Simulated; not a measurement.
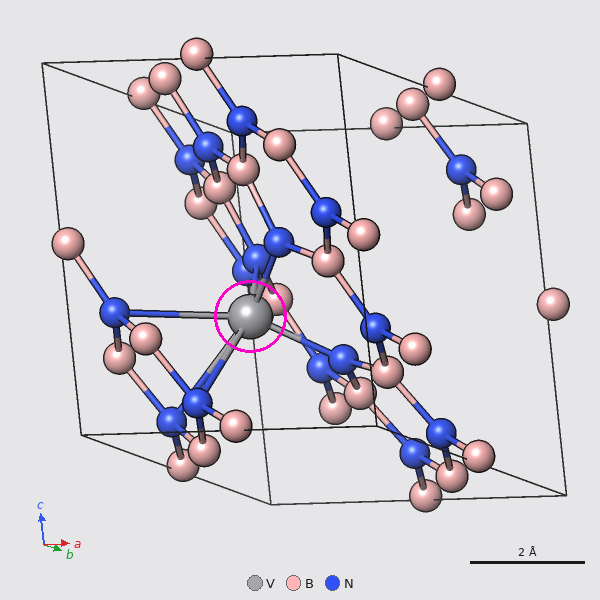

An orthographic ball-and-stick view of the structure, from a general direction. The wireframe shows the supercell. The host is BN, in a cell of 32 sites, and the cell carries a charge of +1. A ring marks the defect's site.

What defect is present?

Vanadium on a boron site (a substitutional impurity). It is bonded to six N at about 1.8 to 2.5 Å.

Theory: DFT PBE+D3(BJ), scalar-relativistic, plane waves, PAW. Numerical settings: a kinetic-energy cutoff of 420 eV, k-points on a 2×2×2 grid, Gaussian smearing of 0.01 eV, collinear spins.

Is the defect spin-polarised?

Yes, 1.0 μB in the cell.

The atoms were relaxed in the host's cell with DFT PBE+D3(BJ), scalar-relativistic, plane waves, PAW.

Timing: the PBE+D3(BJ) relaxation behind this (32 atoms in its input) took 22 s of wall time on 4 threads of Intel Xeon Platinum 8259CL (Skylake/Cascade Lake), with a peak memory of 1 GiB. The machine was shared with other jobs. The program was a development build.
